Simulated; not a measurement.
# EuAsPd: which magnetic order is lowest, part 2 of 2

A self-consistent run ends on one state, which hangs on the start. Several orders of EuAsPd are therefore started and their energies compared.

Plane-wave spin-polarised DFT; first run at PBEsol with U = 7.8 eV on Eu f; each input names its own settings.

So far, largest site moment (μB): step 2 (start 1: ferro ++) 6.92; step 3 (order 2, typed as antiferro +−) 6.93.

In doubt: couplings from runs with rigid moments are approximate, which bears on exchange couplings and what follows from them.

**4. Start 3: antiferro q=(0,1/2,0) +−+− (continued)**

Level of this step: PBEsol with U = 7.8 eV on Eu f; plane-wave spin-polarised DFT, collinear, default PAW files, self-consistent single point.

Site moment by atom:

| atom | site moment (μB) |
| --- | --- |
| Eu1 | 6.93 |
| Eu2 | -6.93 |
| Eu3 | 6.93 |
| Eu4 | -6.93 |
| As5 | 0.01 |
| As6 | -0.01 |
| As7 | -0.01 |
| As8 | 0.01 |
| Pd9 | 0.01 |
| Pd10 | -0.01 |
| Pd11 | -0.01 |
| Pd12 | 0.01 |

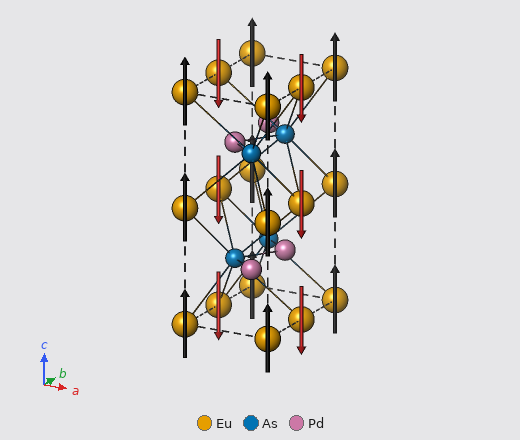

Site moment as arrows, the longest 6.93 μB. Up and down stand for the sign. Arrows give size and sign along the axis of quantisation, drawn up and down the page. The two directions have two colours. Bonds to atoms that aren't drawn are left out. Some periodic images of atoms are drawn too.

The run ends antiferromagnetic, with moments up to 6.93 μB, 0.922 meV an atom below the first run in free energy.

**5. Order 4, typed as antiferro q=(0,1/2,0) +−−+**

The density is converged from the given moments; the state reached depends on that start.

The cell is doubled to 12 atoms to hold this order.

input.yaml

```yaml
crystal:
  lattice:
    - [4.2896321478, 0.0, 0.0]
    - [-4.2896321478, 7.4298608258, 0.0]
    - [0.0, 0.0, 8.42992557]
  atoms:
    - { symbol: Eu, position: [0.0, 0.0, 0.5], spin: 7.0 }
    - { symbol: Eu, position: [0.0, 0.5, 0.5], spin: -7.0 }
    - { symbol: Eu, position: [0.0, 0.0, 0.0], spin: -7.0 }
    - { symbol: Eu, position: [0.0, 0.5, 0.0], spin: 7.0 }
    - { symbol: As, position: [0.33333333, 0.333333335, 0.25] }
    - { symbol: As, position: [0.33333333, 0.833333335, 0.25] }
    - { symbol: As, position: [0.66666667, 0.166666665, 0.75] }
    - { symbol: As, position: [0.66666667, 0.666666665, 0.75] }
    - { symbol: Pd, position: [0.33333333, 0.333333335, 0.75] }
    - { symbol: Pd, position: [0.33333333, 0.833333335, 0.75] }
    - { symbol: Pd, position: [0.66666667, 0.166666665, 0.25] }
    - { symbol: Pd, position: [0.66666667, 0.666666665, 0.25] }
magnetization:
  spin_polarized: true
kpoints:
  mp_grid: { grid: [10, 5, 6] }
hamiltonian:
  xc: pbesol
  hubbard:
    sites: [{ species: Eu, l: f, u_eff: 7.8 }]
    projectors: ortho-atomic
scf:
  occupations: { method: fermi_dirac, width: 0.1 }
  lower_state_search: "off"
checkpoint:
  write: ground.run
  compress: false
  write_wavefunctions: false
  write_every: 100000
```

Run with:

```bash
$ dft run input.yaml --threads 4 --pin off --max-ram 8192MiB --backend cpu --events-out ev --progress --plain --runs-dir out
```

Numbers of over 12 decimals in the logs are rounded to 6 here.

The program printed:

```text
[...]
Crystal: 12 atoms, lattice volume = 268.673 Å³
Basis set: ecut = 420 eV, 5255 PW (Γ)
Bands: 137, of which v1, the nominal top of the filled ones, is band 100 counted from 1 (99 counted from 0)
Symmetry: 8 space group operations
[...]
k-points: 72 of 300
[...]
Starting moments: Σ|m| = 28 μB on 4 of 12 sites
[...]
Free energy (F): -81546.779726 eV
[...]
Internal energy: -81546.491047 eV  (E = F + TS)
E sigma→0 (E₀):  -81546.635387 eV
Entropy (-TS):   -0.288679 eV (-24.057 meV/atom)
Fermi energy:    12.907401 eV
[...]
Occupation matrices written to <dir>
[key lines of the parts left out:]
SCF converged after 16 iterations
Magnetization: 0.0000 μB (100.0000 up, 100.0000 down)
```

The job ended after 75 s (4 threads of Arm Neoverse V1, shared host; peak memory 4 GiB; 5 min of CPU time).

The run ends antiferromagnetic, with moments up to 6.93 μB, 1.06 meV an atom below the first run in free energy.

**6. Ranking**

Lowest of the starts tried; no proof of the ground state. The states reached:

| typed order | final state | order kept | energy over the lowest (meV an atom) | energy (meV a magnetic atom) | largest moment (μB) | net moment (μB a cell) | atoms |
| --- | --- | --- | --- | --- | --- | --- | --- |
| antiferro +- | antiferromagnetic | yes | 0 | 0 | 6.93 | 0 | 6 |
| antiferro q=(0,1/2,0) +--+ | antiferromagnetic | yes | 0.049 | 0.148 | 6.927 | 0 | 12 |
| antiferro q=(0,1/2,0) +-+- | antiferromagnetic | yes | 0.185 | 0.556 | 6.928 | 0 | 12 |
| ferro ++ | ferromagnetic | yes | 1.108 | 3.323 | 6.92 | 13.98 | 6 |

**7. Against a Heisenberg model**

Couplings from a run on the lowest state (rigid moments), the nearest shells, then any above a tenth of the largest J:

| pair | distance (Å) | mean J (meV) | range within the shell (meV) |
| --- | --- | --- | --- |
| Eu–Eu | 4.21 | -0.273 | 0 |
| Eu–Eu | 4.29 | -0.00765 | 0 |
| Eu–Eu | 6.01 | -0.0864 | 0 |
| Eu–Eu | 7.43 | -0.132 | 0 |
| Eu–Eu | 8.43 | -0.0127 | 0 |
| Eu–Eu | 8.54 | 0.0230 | 0 |
| Eu–Eu | 8.58 | 0.0117 | 0 |
| Eu–Eu | 9.46 | -0.00386 | 0 |

With E = −Σ J e·e over ordered pairs, summed pair by pair out to 11.24 Å, the orders cost (meV a magnetic atom):

| typed order | self-consistent | from the couplings |
| --- | --- | --- |
| antiferro +- | 0.0 | 0.0 |
| antiferro q=(0,1/2,0) +--+ | 0.1 | -0.2 |
| antiferro q=(0,1/2,0) +-+- | 0.6 | 0.4 |
| ferro ++ | 3.3 | 2.6 |

**8. Outcome**

* lowest state found: antiferromagnetic (typed antiferro +−)
* largest site moment in that state: 6.93 μB
* net moment a cell in that state: 0 μB
* next state: antiferromagnetic, 0.148 meV a magnetic atom higher

**Reading.** Of the runs that finished, the antiferromagnetic state from the start «antiferro +−» lies lowest, with moments up to 6.93 μB, 0.15 meV a magnetic atom below the next, another antiferromagnetic state. The two lowest states lie so close that the mesh, the functional or spin–orbit coupling could swap them. The moments on Eu change by no more than 1 % between the orders, so they keep their size. A coupling run on the lowest state with moments reads a negative rotation (-1.2 meV a cell at q = (0.00, 0.25, 0.00) of its cell, a point of a coarse mesh), so another order, collinear or not, may lie lower; for orders in the ranking the self-consistent energies outweigh this reading. The couplings rank the orders otherwise than the self-consistent runs; why was not tested. The smearing matters: by the energies extrapolated to zero width, «antiferro q=(0,1/2,0) +−−+» would come first. These are free energies at a smearing of 0.1 eV; extrapolated to zero width the step to the next state is -0.264 meV a magnetic atom.

To bear in mind: Only free energies at a smearing of 0.1 eV are compared; with states at the Fermi level the differences shift at zero width. Only 4 distinct collinear end states were compared; further patterns, canted and longer-period orders are not in the ranking. The cell is a computed entry of a database, at its computed volume; whether it is the phase that this substance takes at low temperature was not checked, so the results belong to this structure alone. The program's own search for lower states was off in the run that this rests on. The 4f shell is half filled, so it carries no orbital moment to first order.

[Logs and program files are shortened in this print: banners, set-up blocks, solver, clock and traceback lines can be left out without a mark of their own.]

[Logs are printed without paths, hosts, clocks, repeated set-up lines and the standing remarks that a program may print on its own settings, such as how far it seeks lower states.]

[Hosts, paths, dates, database ids (printed as entryN), source tags and the programs' standing remarks are cut or masked in the printed files.]

[Where a cell is said to come from a database of computed structures, the database is the Materials Project.]
